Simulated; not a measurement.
# Direct or indirect: NaScSe2 (R-3m)

Space group R-3m:H (No. 166). a = 3.919 Å, b = 3.919 Å, c = 20.708 Å, α = 90.00°, β = 90.00°, γ = 120.00°
```csv
atom,site,symmetry,x,y,z
Se,6c,3m,0.6667,0.3333,0.0938
Sc,3b,-3m,0.3333,0.6667,0.1667
Na,3a,-3m,0.0000,0.0000,0.0000
```

Method: PBE, independent particles, without spin-orbit coupling, line width 0.15 eV (Gaussian). The band structure gives a fundamental gap of 1.27 eV. The spectrum of vertical transitions near the edge:

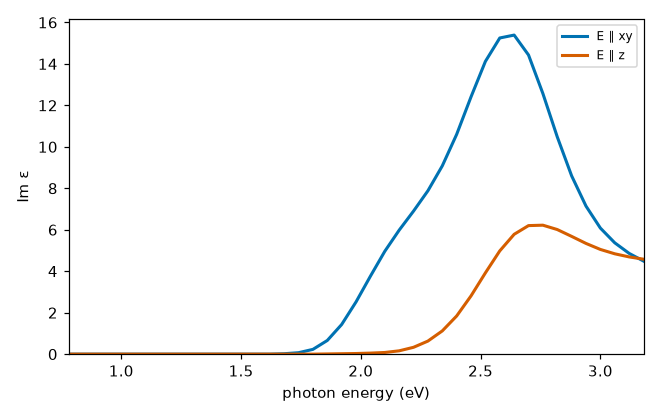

**Question.** Is the gap direct or indirect, and about where do vertical transitions set in?

**Answer.** Indirect, by the band path, whose least direct gap is 1.93 eV. The curves fit this: they stay near zero above 1.27 eV and rise only from about 1.9 eV, though a forbidden direct transition would look alike. Lines are broadened by 0.15 eV, which spreads the edge, and phonons, which would give weak absorption from the fundamental gap up, are left out.

What the underlying runs cost (PBE, NaScSe2, 4 atoms, k-mesh 7×7×7, cutoff 420 eV), all on 4 threads of Arm Neoverse V2, shared host:

| run | dense mesh | wall time |
| --- | --- | --- |
| SCF and bands | – | 2.3 s |
| SCF and optical response | 10×10×10 | 45 s |

[Logs are printed without paths, hosts, clocks, repeated set-up lines and the standing remarks that a program may print on its own settings, such as how far it seeks lower states.]
